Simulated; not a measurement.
# How the lattice of K takes up heat

K (space group Fm3̄m, No. 225); a = 6.579 Å. The phonons behind the curve were computed with PBEsol from force constants that density-functional perturbation theory gave on 4 × 4 × 4 wavevectors (a plane-wave cutoff of 420 eV and 12 × 12 × 12 k-points), at the computed lattice constants.

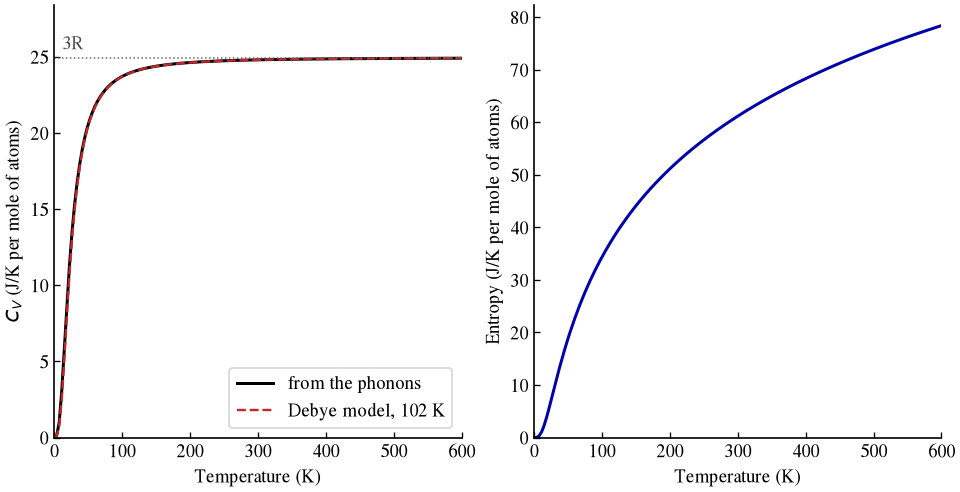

At 300 K the heat capacity is 24.8 J/K per mole of atoms, 99 % of the classical 3R = 24.9. Half of 3R is reached at 25 K and 90 % at 69 K. The highest phonon frequency is 81 cm⁻¹, which corresponds to 117 K: far below that temperature the stiffest modes are hardly excited. The dashed line is a Debye model with 102 K, taken from the second moment of the spectrum. It departs most near 15 K, where it is 0.7 J/K lower than the sum over the computed modes. The vibrational entropy at 300 K is 61.2 J/K per mole of atoms. All of this is harmonic, at constant volume.

This is not the usual form of K, which has the space group Im3̄m.

The run (DFPT phonons, PBEsol, K, 1 atom, k-mesh 12×12×12, cutoff 420 eV, q-mesh 4×4×4) took 92 s on 4 threads of Arm Neoverse V1, shared host.
